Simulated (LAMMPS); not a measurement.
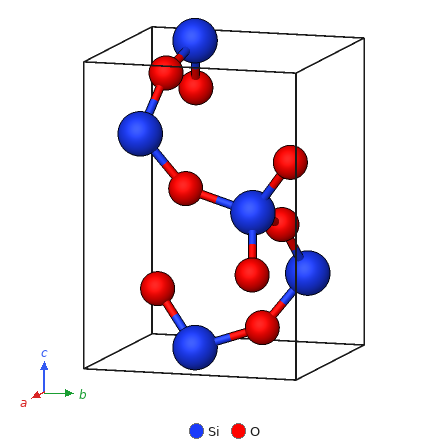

System: SiO₂, space group P4_12_12 (No. 92). The picture shows the conventional cell.

Input file:
```
units metal
atom_style atomic
boundary p p p
atom_modify map array
read_data data.SiO2
pair_style vashishta
pair_coeff * * SiO.1997.vashishta Si O
neighbor 2.0 bin
neigh_modify every 1 delay 0 check yes one 10000 page 200000
thermo_style custom step temp pe ke etotal press pxx pyy pzz pyz pxz pxy lx ly lz xy xz yz fmax
thermo_modify norm no format float %.10g
thermo 1
dump d all custom 1 dump.txt id type xsu ysu zsu fx fy fz
dump_modify d sort id format float %.9g
run 0
undump d
thermo 0
thermo_style custom step pe press vol pxx pyy pzz pyz pxz pxy fmax
thermo_modify norm no format float %.10g
change_box all x scale 0.979586108716 y scale 0.979586108716 z scale 0.979586108716 xy final $(xy*0.979586108716) xz final $(xz*0.979586108716) yz final $(yz*0.979586108716) remap units box
run 0
print "eos $(vol/atoms:%.8f) $(pe/atoms:%.9f) $(press:%.4f)"
change_box all x scale 1.007042485551 y scale 1.007042485551 z scale 1.007042485551 xy final $(xy*1.007042485551) xz final $(xz*1.007042485551) yz final $(yz*1.007042485551) remap units box
run 0
print "eos $(vol/atoms:%.8f) $(pe/atoms:%.9f) $(press:%.4f)"
change_box all x scale 1.006896769663 y scale 1.006896769663 z scale 1.006896769663 xy final $(xy*1.006896769663) xz final $(xz*1.006896769663) yz final $(yz*1.006896769663) remap units box
run 0
print "eos $(vol/atoms:%.8f) $(pe/atoms:%.9f) $(press:%.4f)"
change_box all x scale 1.006756961724 y scale 1.006756961724 z scale 1.006756961724 xy final $(xy*1.006756961724) xz final $(xz*1.006756961724) yz final $(yz*1.006756961724) remap units box
run 0
print "eos $(vol/atoms:%.8f) $(pe/atoms:%.9f) $(press:%.4f)"
change_box all x scale 1.006622709560 y scale 1.006622709560 z scale 1.006622709560 xy final $(xy*1.006622709560) xz final $(xz*1.006622709560) yz final $(yz*1.006622709560) remap units box
run 0
print "eos $(vol/atoms:%.8f) $(pe/atoms:%.9f) $(press:%.4f)"
change_box all x scale 1.006493688448 y scale 1.006493688448 z scale 1.006493688448 xy final $(xy*1.006493688448) xz final $(xz*1.006493688448) yz final $(yz*1.006493688448) remap units box
run 0
print "eos $(vol/atoms:%.8f) $(pe/atoms:%.9f) $(press:%.4f)"
change_box all x scale 1.006369598483 y scale 1.006369598483 z scale 1.006369598483 xy final $(xy*1.006369598483) xz final $(xz*1.006369598483) yz final $(yz*1.006369598483) remap units box
run 0
print "eos $(vol/atoms:%.8f) $(pe/atoms:%.9f) $(press:%.4f)"
```

Command:
```bash
lmp -in in.lammps -log none -nocite
```

How it was computed, with LAMMPS 22 Jul 2025 update 4: interatomic potential or force field; energies at scaled volumes of the given cell, shape and fractions fixed unless a setting frees them, counted from the fit's minimum, third-order Birch-Murnaghan fit.

method Vashishta; potentials SiO.1997.vashishta.

What does the calculation give for the energy and pressure against volume? The volume takes the values 13.54, 13.83, 14.11, 14.40, 14.69, 14.98, 15.27 Å³/atom.

A third-order Birch–Murnaghan fit gives V0 = 14.04 Å³/atom, B0 = 52.6 GPa and B′ = 6.0. The energy is 3.26 meV/atom at volume 13.54 Å³/atom and 14.36 meV/atom at 15.27 Å³/atom; the lowest computed point is at volume 14.11 Å³/atom (0.06 meV/atom), in a single well. The pressure falls from 2.16 GPa at volume 13.54 Å³/atom to −3.40 GPa at 15.27 Å³/atom, and changes sign near 14.05 Å³/atom.

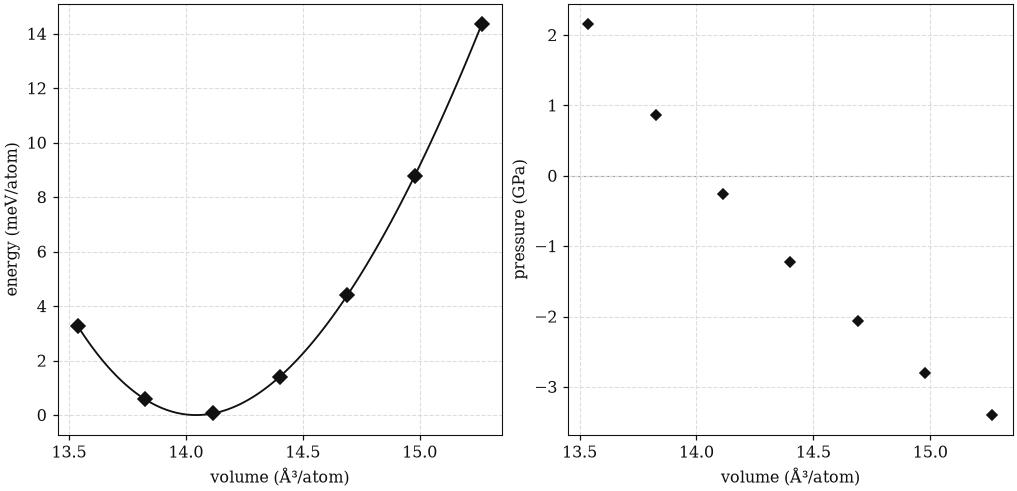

Note: shape and atomic fractions are frozen while scaling, which makes layered, chain and framework solids too stiff.

Time and hardware: the LAMMPS run behind this needed 0.09 s (wall time) on one thread of Arm Neoverse V2. The host was shared with other jobs.
